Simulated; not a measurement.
# Neighbours in MgSiP₂, shell by shell

MgSiP₂ (space group I4̄2d, No. 122), a = 5.721 Å and c = 10.196 Å. Cell and atoms were relaxed with r²SCAN.

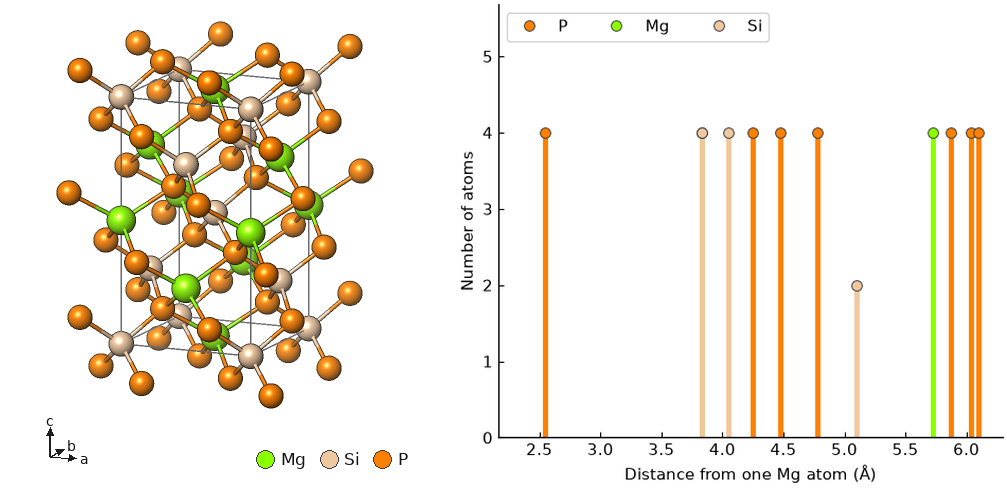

Counting outward from one Mg, the atoms come in shells: 4 P at 2.54 Å, 4 Mg at 3.83 Å, 4 Si at 3.83 Å and 4 Si at 4.05 Å. A pair distribution function has its peaks at these distances, each broadened by the atoms' motion. The nearest other Mg atoms lie 3.83 Å away, 1.51 times as far as the first shell.

| distance (Å) | element | atoms |
| --- | --- | --- |
| 2.545 | P | 4 |
| 3.832 | Mg | 4 |
| 3.832 | Si | 4 |
| 4.046 | Si | 4 |
| 4.251 | P | 4 |
| 4.477 | P | 4 |
| 4.779 | P | 4 |
| 5.098 | Si | 2 |
| 5.721 | Mg | 4 |
| 5.868 | P | 4 |
| 6.034 | P | 4 |
| 6.102 | P | 4 |

Measured cost: 33 s on 8 threads of Arm Neoverse V2, shared host (cell relaxation, r2SCAN, MgSiP2, 8 atoms, k-mesh 6×6×6, cutoff 500 eV).
